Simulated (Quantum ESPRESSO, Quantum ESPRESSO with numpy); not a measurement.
# LiHF2: band edges, effective masses and transport, part 6 of 6

Aim: where do the bands of LiHF2 have their extrema, how heavy are electrons and holes, and what Seebeck coefficient follows?

Quantum ESPRESSO 7.5; DFT LDA, scalar-relativistic, plane waves, GBRV ultrasoft pseudopotentials.

So far. Step 4 (Ground state): At this level the gap is 8.20 eV on the k-mesh of the self-consistent run, which can miss the band edges. Step 6 (Bands along a path): The path shows an indirect gap of 8.20 eV (valence top at T, conduction bottom at Γ). The least direct gap is 8.42 eV. The relaxed cell has a = 2.883, c = 13.018 Å (conventional setting).

### Step 9. Curvature at the band edges

The curvature is taken from levels at small steps around each extremum, in 13 directions and at two step lengths.

bands.in

```
&CONTROL
  verbosity = 'high'
  calculation = 'bands'
  prefix      = 'x'
  outdir      = './tmp'
  pseudo_dir  = './pseudo'
/
&SYSTEM
  nbnd = 19
  ibrav       = 0
  nat         = 4
  ntyp        = 3
  ecutwfc     = 45.0
  ecutrho     = 270.0
  occupations = 'fixed'
/
&ELECTRONS
  diago_full_acc = .true.
  diago_thr_init = 1.0d-9
  conv_thr         = 1.0d-12
  mixing_beta      = 0.7
  electron_maxstep = 100
/
ATOMIC_SPECIES
 Li      6.9400  Li.upf
 H       1.0080  H.upf
 F      18.9984  F.upf
CELL_PARAMETERS angstrom
     1.441544658    0.832276197    4.339390720
    -1.441544658    0.832276197    4.339390720
     0.000000000   -1.664552393    4.339390720
ATOMIC_POSITIONS crystal
 Li     0.000000000   0.000000000   0.000000000
 H      0.500000000   0.500000000   0.500000000
 F      0.412503958   0.412503958   0.412503958
 F      0.587496042   0.587496042   0.587496042
K_POINTS crystal
 159
   0.000000000  0.000000000  0.000000000 1
   0.001835432 -0.001835432  0.000000000 1
   0.001059687  0.001059687 -0.002119374 1
   0.005525084  0.005525084  0.005525084 1
   0.002047158 -0.000548534 -0.001498624 1
   0.000548534 -0.002047158  0.001498624 1
   0.005204670  0.002608978  0.003906824 1
  -0.002608978 -0.005204670 -0.003906824 1
      [... 151 more points cut here ...]
```

Run with:

```
> OMP_NUM_THREADS=1 mpirun -n 4 pw.x -nk 4 -in bands.in > bands.out
```

The log of the run:

```text
[banner, memory and clock lines left out]
Program PWSCF v.7.5

     Atomic positions and unit cell read from directory:
     ./tmp/x.save/

     Message from routine setup:
     using ibrav=0 with symmetry is DISCOURAGED, use correct ibrav instead

     G-vector sticks info

     bravais-lattice index     =            0
     lattice parameter (alat)  =       8.7829  a.u.
     unit-cell volume          =     210.8008 (a.u.)^3
     number of atoms/cell      =            4
     number of atomic types    =            3
     number of electrons       =        18.00
     number of Kohn-Sham states=           19
     kinetic-energy cutoff     =      45.0000  Ry
     charge density cutoff     =     270.0000  Ry
     Exchange-correlation=  SLA  PZ   NOGX NOGC
                           (   1   1   0   0   0   0   0)

     celldm(1)=   8.782866  celldm(2)=   0.000000  celldm(3)=   0.000000
     celldm(4)=   0.000000  celldm(5)=   0.000000  celldm(6)=   0.000000

     crystal axes: (cart. coord. in units of alat)
               a(1) = (   0.310164   0.179073   0.933666 )
               a(2) = (  -0.310164   0.179073   0.933666 )
               a(3) = (   0.000000  -0.358146   0.933666 )

     reciprocal axes: (cart. coord. in units 2 pi/alat)
               b(1) = (  1.612053  0.930719  0.357016 )
               b(2) = ( -1.612053  0.930719  0.357016 )
               b(3) = ( -0.000000 -1.861438  0.357016 )

     PseudoPot. # 1 for Li read from file:
     ./pseudo/Li.upf
     Pseudo is Ultrasoft, Zval =  3.0
     Using radial grid of  751 points,  5 beta functions with:
                l(1) =   0
                l(2) =   0
                l(3) =   0
                l(4) =   1
                l(5) =   1
     Q(r) pseudized with 10 coefficients,  rinner =    1.150   1.150   1.150

     PseudoPot. # 2 for H  read from file:
     ./pseudo/H.upf
     Pseudo is Ultrasoft, Zval =  1.0
     Using radial grid of  615 points,  2 beta functions with:
                l(1) =   0
                l(2) =   0
     Q(r) pseudized with  8 coefficients,  rinner =    0.700

     PseudoPot. # 3 for F  read from file:
     ./pseudo/F.upf
     Pseudo is Ultrasoft, Zval =  7.0
     Using radial grid of  799 points,  4 beta functions with:
                l(1) =   0
                l(2) =   0
                l(3) =   1
                l(4) =   1
     Q(r) pseudized with  8 coefficients,  rinner =    0.950   0.950   0.950

     atomic species   valence    mass     pseudopotential
     Li                3.00     6.94000     Li( 1.00)
     H                 1.00     1.00800     H ( 1.00)
     F                 7.00    18.99840     F ( 1.00)

     12 Sym. Ops., with inversion, found

   Cartesian axes

     site n.     atom                  positions (alat units)
         1        Li     tau(   1) = (   0.0000000   0.0000000   0.0000000  )
         2        H      tau(   2) = (   0.0000000   0.0000000   1.4004984  )
         3        F      tau(   3) = (   0.0000000   0.0000000   1.1554223  )
         4        F      tau(   4) = (   0.0000000   0.0000000   1.6455745  )

   Crystallographic axes

     site n.     atom                  positions (cryst. coord.)
         1        Li     tau(   1) = (  0.0000000  0.0000000  0.0000000  )
         2        H      tau(   2) = (  0.5000000  0.5000000  0.5000000  )
         3        F      tau(   3) = (  0.4125040  0.4125040  0.4125040  )
         4        F      tau(   4) = (  0.5874960  0.5874960  0.5874960  )

     number of k points=   159
                       cart. coord. in units 2pi/alat
        k(    1) = (   0.0000000   0.0000000   0.0000000), wk =   0.0125786
        k(    2) = (   0.0059176  -0.0000000  -0.0000000), wk =   0.0125786
        k(    3) = (   0.0000000   0.0059176  -0.0000000), wk =   0.0125786
        k(    4) = (  -0.0000000  -0.0000000   0.0059176), wk =   0.0125786
        k(    5) = (   0.0041844   0.0041844  -0.0000000), wk =   0.0125786
        k(    6) = (   0.0041844  -0.0041844   0.0000000), wk =   0.0125786
        [...]

                       cryst. coord.
        k(    1) = (   0.0000000   0.0000000   0.0000000), wk =   0.0125786
        k(    2) = (   0.0018354  -0.0018354  -0.0000000), wk =   0.0125786
        k(    3) = (   0.0010597   0.0010597  -0.0021194), wk =   0.0125786
        k(    4) = (   0.0055251   0.0055251   0.0055251), wk =   0.0125786
        k(    5) = (   0.0020472  -0.0005485  -0.0014986), wk =   0.0125786
        k(    6) = (   0.0005485  -0.0020472   0.0014986), wk =   0.0125786
        [...]

     Dense  grid:    15745 G-vectors     FFT dimensions: (  45,  45,  45)

     Smooth grid:     8585 G-vectors     FFT dimensions: (  40,  40,  40)

     Dynamical RAM for                 wfc:       0.31 MB

     Dynamical RAM for     wfc (w. buffer):       0.31 MB

     Dynamical RAM for           str. fact:       0.72 MB

     Dynamical RAM for           local pot:       0.00 MB

     Dynamical RAM for          nlocal pot:       0.44 MB

     Dynamical RAM for                qrad:       1.70 MB

     Dynamical RAM for          rho,v,vnew:       2.81 MB

     Dynamical RAM for           G-vectors:       0.97 MB

     Dynamical RAM for          h,s,v(r/c):       0.07 MB

     Dynamical RAM for          <psi|beta>:       0.01 MB

     Dynamical RAM for                 psi:       0.62 MB

     Dynamical RAM for                hpsi:       0.62 MB

     Dynamical RAM for                spsi:       0.62 MB

     Dynamical RAM for      wfcinit/wfcrot:       0.63 MB

     Dynamical RAM for           addusdens:       3.42 MB

     The potential is recalculated from file :
     ./tmp/x.save/charge-density

     Starting wfcs are   14 randomized atomic wfcs +    5 random wfcs

     Band Structure Calculation
     Davidson diagonalization with overlap

     Computing kpt #:     1  of    40 on this pool

     Computing kpt #:     2  of    40 on this pool

     Computing kpt #:     3  of    40 on this pool

     Computing kpt #:     4  of    40 on this pool

     Computing kpt #:     5  of    40 on this pool

     Computing kpt #:     6  of    40 on this pool

     Computing kpt #:     7  of    40 on this pool

     Computing kpt #:     8  of    40 on this pool

     Computing kpt #:     9  of    40 on this pool

     Computing kpt #:    10  of    40 on this pool

     Computing kpt #:    11  of    40 on this pool

     Computing kpt #:    12  of    40 on this pool

     Computing kpt #:    13  of    40 on this pool

     Computing kpt #:    14  of    40 on this pool

     Computing kpt #:    15  of    40 on this pool

     Computing kpt #:    16  of    40 on this pool

[...]
Computing kpt #:    33  of    40 on this pool

     Computing kpt #:    34  of    40 on this pool

     Computing kpt #:    35  of    40 on this pool

     Computing kpt #:    36  of    40 on this pool

     Computing kpt #:    37  of    40 on this pool

     Computing kpt #:    38  of    40 on this pool

     Computing kpt #:    39  of    40 on this pool

     Computing kpt #:    40  of    40 on this pool

     ethr =  1.00E-09,  avg # of iterations = 35.7

     End of band structure calculation

          k = 0.0000 0.0000 0.0000 (  1073 PWs)   bands (ev):

   -40.0568 -21.7578 -20.2212  -6.7780  -1.2748  -1.2748  -1.1954  -1.1021
    -1.1021   7.3168  12.0777  16.3061  17.7372  19.4480  19.4480  23.3402
    23.3402  25.1109  27.4492

          k = 0.0059-0.0000-0.0000 (  1073 PWs)   bands (ev):

   -40.0568 -21.7578 -20.2212  -6.7779  -1.2751  -1.2749  -1.1956  -1.1021
    -1.1021   7.3171  12.0781  16.3060  17.7369  19.4480  19.4480  23.3342
    23.3403  25.1171  27.4492

          k = 0.0000 0.0059-0.0000 (  1073 PWs)   bands (ev):

   -40.0568 -21.7578 -20.2212  -6.7779  -1.2751  -1.2749  -1.1956  -1.1021
    -1.1021   7.3171  12.0781  16.3060  17.7369  19.4480  19.4480  23.3342
    23.3403  25.1171  27.4490

          k =-0.0000-0.0000 0.0059 (  1073 PWs)   bands (ev):

   -40.0568 -21.7578 -20.2213  -6.7777  -1.2749  -1.2749  -1.1958  -1.1020
    -1.1020   7.3171  12.0774  16.3060  17.7378  19.4479  19.4479  23.3407
    23.3407  25.1112  27.4485

     [... levels at further points cut ...]
          k = 0.0342-0.0342-0.5697 (  1076 PWs)   bands (ev):

   -40.0561 -21.4868 -20.5955  -5.5510  -2.8558  -1.4956  -1.4854  -0.8963
    -0.8829   8.2038  11.7699  14.9050  19.0189  19.0671  21.8019  24.0026
    24.5808  24.8049  26.8127

     XML data file, pseudopotentials, collected wavefunctions
```

The job ended after 9.1 s (4 MPI ranks of Intel Xeon 6975P-C (Granite Rapids), shared host; peak memory 0.09 GiB; 36 s of CPU time).

Numbers from this step:

```yaml
gap: 8.198 eV
least_direct_gap_at_the_extrema: 8.419 eV
```

Principal masses from central differences at 0.008 and 0.03 1/Å; none where several bands meet, where no mass tensor could be fitted or where the gap at the point is too small for a parabola; 0.04 and 0.08 1/Å away from Γ, extrapolated to zero step, since the plane-wave count jumps with k. Band extrema:

| band | point | k1 | k2 | k3 | valleys in the zone | degeneracy | E - E_VBM (eV) | direct gap there (eV) | m1 (m_e) | m2 (m_e) | m3 (m_e) | DOS mass of one valley (m_e) | conductivity mass (m_e) | non-parabolicity (1/eV) |
| --- | --- | --- | --- | --- | --- | --- | --- | --- | --- | --- | --- | --- | --- | --- |
| conduction | Γ | 0 | 0 | 0 | 1 | 1 | 8.198 | 8.419 | 0.749 | 0.749 | 0.795 | 0.764 | 0.764 | - |
| valence | (0.38,0.44,0.44) | 0.3784 | 0.4434 | 0.4434 | 6 | 1 | 0 | 9.168 | 1.86 | 3.73 | 32.8 | 6.1 | 3.58 | - |
| valence | T | -0.5 | -0.5 | 0.5 | 1 | 2 | -0.0013 | 9.071 | - | - | - | - | - | - |

Cartesian directions of the cell. Directional masses, by row:

| band | point | branch from the edge | offset from the edge (eV) | m along 100 (m_e) | m along 010 (m_e) | m along 001 (m_e) | m along 110 (m_e) | m along 101 (m_e) | m along 011 (m_e) | m along 111 (m_e) |
| --- | --- | --- | --- | --- | --- | --- | --- | --- | --- | --- |
| conduction | Γ | 1 | 0 | 0.749 | 0.749 | 0.796 | 0.749 | 0.771 | 0.771 | 0.764 |
| valence | (0.38,0.44,0.44) | 1 | 0 | 4.74 | 2.33 | 5.08 | 7.65 | 9.12 | 3.86 | 18.6 |
| valence | (0.38,0.44,0.44) | 2 | 0.0891 | 2.31 | 4.33 | 5.4 | 1.97 | 2.23 | 3.47 | 1.83 |
| valence | T | 1 | 0 | 12.1 | 12 | 5.62 | 12.1 | 14.7 | 4.14 | - |
| valence | T | 2 | 0 | 1.71 | 1.71 | 5.62 | 1.71 | 2.25 | 3.7 | 1.79 |

The refined gap is 8.198 eV, 4 meV under the value on the ground-state mesh, which misses an extremum.

### Step 10. Boltzmann transport at constant relaxation time

The bands are interpolated by star functions and summed on a fine mesh. With rigid bands and one relaxation time τ, the Seebeck coefficient is free of τ and the conductivities scale with it.

This step: DFT LDA, scalar-relativistic, plane waves, GBRV ultrasoft pseudopotentials (Quantum ESPRESSO with numpy post-processing).

This step gave:

```
hole density-of-states mass at 300 K     : 12.8 m_e, all valleys
electron density-of-states mass at 300 K : 0.762 m_e, all valleys; rough where light
gap used                                 : 8.198 eV
```

Rigid bands, constant relaxation time; rows that the mesh does not resolve are left out; y agrees with x. Transport, by row, the first 40 of 48 rows:

| T (K) | doping (cm^-3, + holes) | mu - E_VBM (eV) | S x (uV/K) | S z (uV/K) | sigma/tau x (1/(Ω m s)) | sigma/tau z (1/(Ω m s)) | kappa_e/tau x (W/(m K s)) | kappa_e/tau z (W/(m K s)) | S² sigma/tau x (W/(m K² s)) | S² sigma/tau z (W/(m K² s)) | R_H, B along z (cm³/C) | Lorenz number (1e-8 V²/K²) | conductivity mass (m_e) | minority/majority carriers | mean S with tau ~ 1/DOS (uV/K) |
| --- | --- | --- | --- | --- | --- | --- | --- | --- | --- | --- | --- | --- | --- | --- | --- |
| 300 | -1.00e21 | 8.635 | -26.2 | -21.9 | 3.37e19 | 2.64e19 | 2.44e14 | 1.90e14 | 2.31e10 | 1.26e10 | -0.00622 | 2.4 | 0.9 | 9.90e-146 | -13.1 |
| 300 | -3.00e20 | 8.403 | -52.6 | -49.3 | 1.06e19 | 9.30e18 | 7.46e13 | 6.48e13 | 2.93e10 | 2.26e10 | -0.0208 | 2.34 | 0.832 | 2.60e-141 | -30.7 |
| 300 | -1.00e20 | 8.294 | -98.6 | -96.2 | 3.67e18 | 3.36e18 | 2.38e13 | 2.14e13 | 3.57e10 | 3.11e10 | -0.0624 | 2.15 | 0.79 | 5.30e-139 | -66.7 |
| 300 | -3.00e19 | 8.229 | -177.2 | -175.1 | 1.12e18 | 1.04e18 | 6.64e12 | 6.05e12 | 3.52e10 | 3.19e10 | -0.208 | 1.96 | 0.772 | 2.20e-137 | -137.2 |
| 300 | -1.00e19 | 8.191 | -263.5 | -261.4 | 3.75e17 | 3.49e17 | 2.13e12 | 1.95e12 | 2.60e10 | 2.39e10 | -0.625 | 1.88 | 0.769 | 2.90e-136 | -219.1 |
| 300 | -3.00e18 | 8.155 | -364.1 | -362.1 | 1.12e17 | 1.05e17 | 6.28e11 | 5.75e11 | 1.49e10 | 1.38e10 | -2.09 | 1.85 | 0.768 | 3.80e-135 | -317.5 |
| 300 | -1.00e18 | 8.126 | -457.9 | -455.9 | 3.75e16 | 3.50e16 | 2.08e11 | 1.91e11 | 7.86e9 | 7.28e9 | -6.26 | 1.84 | 0.768 | 3.50e-134 | -410.6 |
| 300 | -1.00e17 | 8.066 | -655.9 | -653.9 | 3.75e15 | 3.50e15 | 2.08e10 | 1.90e10 | 1.61e9 | 1.50e9 | -62.6 | 1.84 | 0.768 | 3.60e-132 | -608.3 |
| 300 | 1.00e17 | 0.2418 | 992.2 | 1002 | 8.44e14 | 5.64e14 | 4.30e9 | 3.12e9 | 8.31e8 | 5.66e8 | 51.8 | 1.73 | 3.75 | 3.60e-132 | 961.5 |
| 300 | 1.00e18 | 0.1822 | 793.8 | 803.4 | 8.44e15 | 5.64e15 | 4.30e10 | 3.12e10 | 5.32e9 | 3.64e9 | 5.18 | 1.73 | 3.75 | 3.60e-134 | 763.1 |
| 300 | 3.00e18 | 0.1538 | 699.2 | 708.7 | 2.53e16 | 1.69e16 | 1.29e11 | 9.37e10 | 1.24e10 | 8.50e9 | 1.73 | 1.73 | 3.75 | 4.00e-135 | 668.4 |
| 300 | 1.00e19 | 0.1226 | 595.5 | 605 | 8.44e16 | 5.64e16 | 4.30e11 | 3.12e11 | 2.99e10 | 2.06e10 | 0.518 | 1.74 | 3.75 | 3.60e-136 | 564.7 |
| 300 | 3.00e19 | 0.094 | 500.9 | 510.5 | 2.53e17 | 1.69e17 | 1.29e12 | 9.38e11 | 6.35e10 | 4.41e10 | 0.173 | 1.74 | 3.76 | 4.00e-137 | 470.2 |
| 300 | 1.00e20 | 0.0622 | 397.6 | 407.2 | 8.42e17 | 5.64e17 | 4.32e12 | 3.14e12 | 1.33e11 | 9.35e10 | 0.0516 | 1.75 | 3.76 | 3.50e-138 | 367.1 |
| 300 | 3.00e20 | 0.0319 | 304.4 | 313.9 | 2.51e18 | 1.69e18 | 1.31e13 | 9.55e12 | 2.33e11 | 1.67e11 | 0.0171 | 1.77 | 3.78 | 3.60e-139 | 274.1 |
| 300 | 1.00e21 | -0.006 | 205.5 | 215.3 | 8.24e18 | 5.63e18 | 4.50e13 | 3.31e13 | 3.48e11 | 2.61e11 | 0.00499 | 1.86 | 3.82 | 2.50e-140 | 176.1 |
| 600 | -1.00e21 | 8.63 | -52.3 | -43.1 | 3.36e19 | 2.60e19 | 4.76e14 | 3.54e14 | 9.19e10 | 4.84e10 | -0.00623 | 2.34 | 0.907 | 9.40e-73 | -26.9 |
| 600 | -3.00e20 | 8.392 | -100.2 | -94 | 1.05e19 | 9.10e18 | 1.38e14 | 1.15e14 | 1.06e11 | 8.03e10 | -0.0208 | 2.17 | 0.841 | 3.10e-70 | -64.1 |
| 600 | -1.00e20 | 8.272 | -168.4 | -163.1 | 3.60e18 | 3.23e18 | 4.38e13 | 3.75e13 | 1.02e11 | 8.59e10 | -0.0624 | 2 | 0.81 | 9.50e-69 | -124.6 |
| 600 | -3.00e19 | 8.185 | -260.9 | -256.1 | 1.10e18 | 9.93e17 | 1.26e13 | 1.09e13 | 7.45e10 | 6.51e10 | -0.208 | 1.9 | 0.797 | 1.70e-67 | -213 |
| 600 | -1.00e19 | 8.121 | -352.2 | -347.5 | 3.66e17 | 3.33e17 | 4.15e12 | 3.60e12 | 4.54e10 | 4.03e10 | -0.625 | 1.86 | 0.793 | 1.80e-66 | -302.8 |
| 600 | -3.00e18 | 8.056 | -454.7 | -450.1 | 1.10e17 | 1.00e17 | 1.24e12 | 1.07e12 | 2.27e10 | 2.03e10 | -2.08 | 1.85 | 0.792 | 2.10e-65 | -404.7 |
| 600 | -1.00e18 | 7.998 | -549.1 | -544.5 | 3.67e16 | 3.34e16 | 4.12e11 | 3.58e11 | 1.11e10 | 9.91e9 | -6.25 | 1.85 | 0.792 | 1.90e-64 | -498.8 |
| 600 | -1.00e17 | 7.879 | -747.3 | -742.8 | 3.67e15 | 3.34e15 | 4.12e10 | 3.58e10 | 2.05e9 | 1.84e9 | -62.5 | 1.84 | 0.792 | 1.90e-62 | -697 |
| 600 | 1.00e17 | 0.5308 | 1074 | 1091 | 7.72e14 | 5.72e14 | 7.28e9 | 6.39e9 | 8.91e8 | 6.81e8 | 46.6 | 1.65 | 4 | 1.90e-62 | 1038 |
| 600 | 1.00e18 | 0.4118 | 875.5 | 892.6 | 7.72e15 | 5.72e15 | 7.28e10 | 6.39e10 | 5.92e9 | 4.56e9 | 4.66 | 1.65 | 4 | 1.90e-64 | 839.9 |
| 600 | 3.00e18 | 0.355 | 780.9 | 798 | 2.32e16 | 1.72e16 | 2.19e11 | 1.92e11 | 1.41e10 | 1.09e10 | 1.55 | 1.65 | 4 | 2.10e-65 | 745.3 |
| 600 | 1.00e19 | 0.2927 | 677.1 | 694.2 | 7.72e16 | 5.72e16 | 7.29e11 | 6.39e11 | 3.54e10 | 2.76e10 | 0.466 | 1.65 | 4 | 1.90e-66 | 641.5 |
| 600 | 3.00e19 | 0.2357 | 582.5 | 599.6 | 2.32e17 | 1.72e17 | 2.19e12 | 1.92e12 | 7.86e10 | 6.17e10 | 0.155 | 1.65 | 4 | 2.10e-67 | 546.9 |
| 600 | 1.00e20 | 0.173 | 479 | 496.1 | 7.71e17 | 5.72e17 | 7.29e12 | 6.40e12 | 1.77e11 | 1.41e11 | 0.0465 | 1.65 | 4 | 1.90e-68 | 443.4 |
| 600 | 3.00e20 | 0.1147 | 384.8 | 402 | 2.31e18 | 1.72e18 | 2.19e13 | 1.93e13 | 3.42e11 | 2.77e11 | 0.0154 | 1.66 | 4.01 | 2.00e-69 | 349.3 |
| 600 | 1.00e21 | 0.0474 | 282.9 | 300.2 | 7.62e18 | 5.73e18 | 7.34e13 | 6.50e13 | 6.10e11 | 5.16e11 | 0.00457 | 1.68 | 4.03 | 1.70e-70 | 247.8 |
| 900 | -1.00e21 | 8.62 | -77.2 | -62.8 | 3.35e19 | 2.53e19 | 6.93e14 | 4.80e14 | 2.00e11 | 1.00e11 | -0.00623 | 2.24 | 0.916 | 2.70e-48 | -40.6 |
| 900 | -3.00e20 | 8.372 | -139.7 | -129.7 | 1.04e19 | 8.80e18 | 1.98e14 | 1.54e14 | 2.03e11 | 1.48e11 | -0.0208 | 2.06 | 0.855 | 2.20e-46 | -94.7 |
| 900 | -1.00e20 | 8.235 | -217.5 | -208.9 | 3.54e18 | 3.09e18 | 6.36e13 | 5.08e13 | 1.68e11 | 1.35e11 | -0.0624 | 1.94 | 0.83 | 3.90e-45 | -167.4 |
| 900 | -3.00e19 | 8.121 | -314.6 | -306.4 | 1.07e18 | 9.46e17 | 1.87e13 | 1.50e13 | 1.06e11 | 8.88e10 | -0.208 | 1.88 | 0.821 | 5.70e-44 | -262.1 |
| 900 | -1.00e19 | 8.03 | -407.2 | -399.3 | 3.58e17 | 3.17e17 | 6.18e12 | 4.99e12 | 5.94e10 | 5.05e10 | -0.625 | 1.86 | 0.818 | 5.50e-43 | -353.9 |
| 900 | -3.00e18 | 7.935 | -510.3 | -502.4 | 1.08e17 | 9.53e16 | 1.85e12 | 1.50e12 | 2.80e10 | 2.41e10 | -2.08 | 1.86 | 0.817 | 6.30e-42 | -456.7 |
| 900 | -1.00e18 | 7.849 | -604.8 | -596.9 | 3.59e16 | 3.18e16 | 6.16e11 | 4.98e11 | 1.31e10 | 1.13e10 | -6.25 | 1.86 | 0.816 | 5.70e-41 | -551.1 |
| 900 | -1.00e17 | 7.67 | -803.1 | -795.2 | 3.59e15 | 3.18e15 | 6.16e10 | 4.98e10 | 2.31e9 | 2.01e9 | -62.5 | 1.86 | 0.816 | 5.70e-39 | -749.4 |

Mean of the diagonal. Seebeck coefficient against p-type doping:

| p-type doping (cm^-3) | 300 K (μV/K) | 600 K (μV/K) | 900 K (μV/K) |
| --- | --- | --- | --- |
| 1.0e17 | 995 | 1080 | 1126 |
| 1.0e18 | 797 | 881 | 928 |
| 3.0e18 | 702 | 787 | 833 |
| 1.0e19 | 599 | 683 | 729 |
| 3.0e19 | 504 | 588 | 635 |
| 1.0e20 | 401 | 485 | 531 |
| 3.0e20 | 308 | 390 | 436 |
| 1.0e21 | 209 | 289 | 334 |

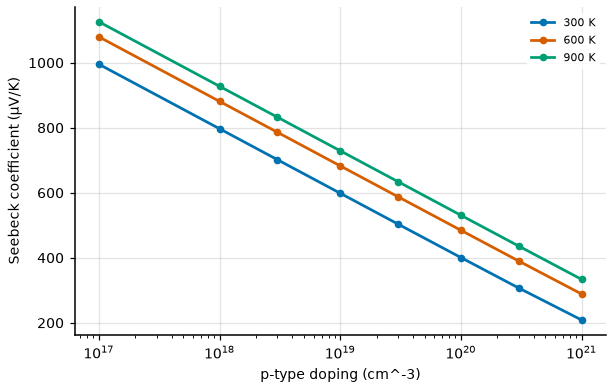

Seebeck coefficient, plotted against p-type doping.

The density of states has structure finer than the step of the table below, so its rows give means over 0.5 eV, whole bins alone (the curve runs from -1.5 to 9.66 eV). Peaks (eV: height): -0.50: 8.39.

The density of states by energy, zero at the valence-band maximum; means over each step:

| energy (eV) | density of states (states/eV/cell) |
| --- | --- |
| -1.0 | 4.67 |
| -0.5 | 5.85 |
| 0.0 | 1.35 |
| 0.5 | 0 |
| 1.0 | 0 |
| 1.5 | 0 |
| 2.0 | 0 |
| 2.5 | 0 |
| 3.0 | 0 |
| 3.5 | 0 |
| 4.0 | 0 |
| 4.5 | 0 |
| 5.0 | 0 |
| 5.5 | 0 |
| 6.0 | 0 |
| 6.5 | 0 |
| 7.0 | 0 |
| 7.5 | 0 |
| 8.0 | 0.00246 |
| 8.5 | 0.0892 |
| 9.0 | 0.208 |

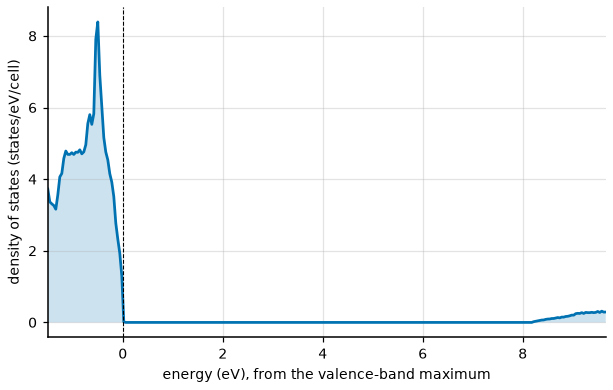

Density of states, plotted against energy.

Settings: bands on 12×12×12 points, 1086 star functions (5 a point), sums on 81×81×81; no shift of the gap.

The thermal density-of-states mass of electrons, 0.76 mₑ, agrees with 0.76 mₑ from the curvature and the valley count.

### Step 11. Results

```yaml
gap: 8.198 eV, indirect
valence_band_maximum: k = (0.38, 0.44, 0.44)
conduction_band_minimum: Γ
electron_masses_m: 0.749, 0.749, 0.795
hole_masses_m: 1.86, 3.73, 32.8
hole_valleys: 6
seebeck_coefficient_at_300_k_n_type_1e19_cm_minus3_x_y_z: -264, -264, -261 µV/K
seebeck_coefficient_at_300_k_p_type_1e19_cm_minus3_x_y_z: 596, 596, 605 µV/K
```

LiHF2 has an indirect gap of 8.20 eV at this level, from k = (0.38, 0.44, 0.44) to Γ, with conductivity masses of 0.76 mₑ (from the curvature) for electrons and 3.6 mₑ for holes. The conduction valley is nearly isotropic. At 1e20 cm⁻³ and 300 K the power factor over τ is larger for holes, by a factor of 3.5; equal relaxation times are assumed, which favours heavy bands. Between 1e17 and 1e18 cm⁻³ the Seebeck coefficient of holes falls by 198 µV/K, the (k/e) ln 10 = 198 µV/K a decade of a non-degenerate gas. Holes in wide-gap halides tend to trap themselves and hop, and such crystals are hard to dope, so the p-type rows are formal. Semilocal functionals usually give gaps that are too small, and light masses that are too light along with them. A valley off the symmetry points is so flat that its masses mean little at room temperature.

[Launcher and loader lines and one remark on files are left out of these logs.]

[Logs are printed without paths, hosts, clocks, repeated set-up lines and the standing remarks that a program may print on its own settings, such as how far it seeks lower states.]

[Hosts, paths, dates, database ids (printed as entryN), source tags and the programs' standing remarks are cut or masked in the printed files.]
